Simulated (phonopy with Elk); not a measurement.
# How the atoms of Li₂S vibrate

Li₂S (space group Fm3̄m, No. 225). The arrows show how the atoms move in two of the vibrations at the zone centre; half a period later all arrows turn round. Modes computed with PBE in Elk and phonopy from the forces in 1 × 1 × 1 supercells with displaced atoms (6 × 6 × 6 k-points for the unit cell).

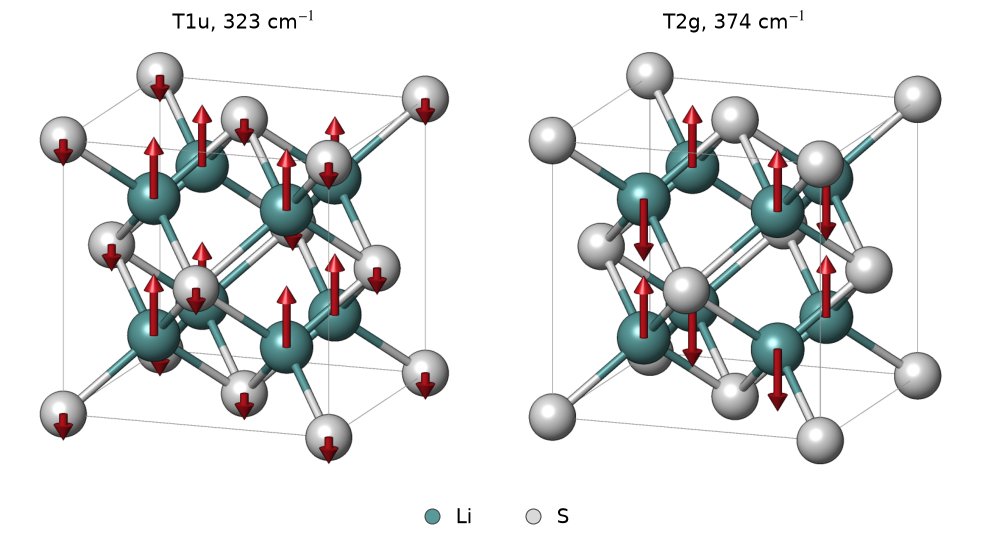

The T1u mode at 323 cm⁻¹ is threefold, so the motion can also point elsewhere; in it Li has 70 % of the kinetic energy. The T2g mode at 374 cm⁻¹ is threefold, so the motion can also point elsewhere; in it the S atom stays at rest and the Li atoms move.

The run (Elk, forces on displaced supercells, PBE, LAPW, Li2S, 3 atoms, k-mesh 6×6×6, supercell 1×1×1) took 3.5 min on 2 threads of AMD EPYC 7B13 (Zen 3), shared host.
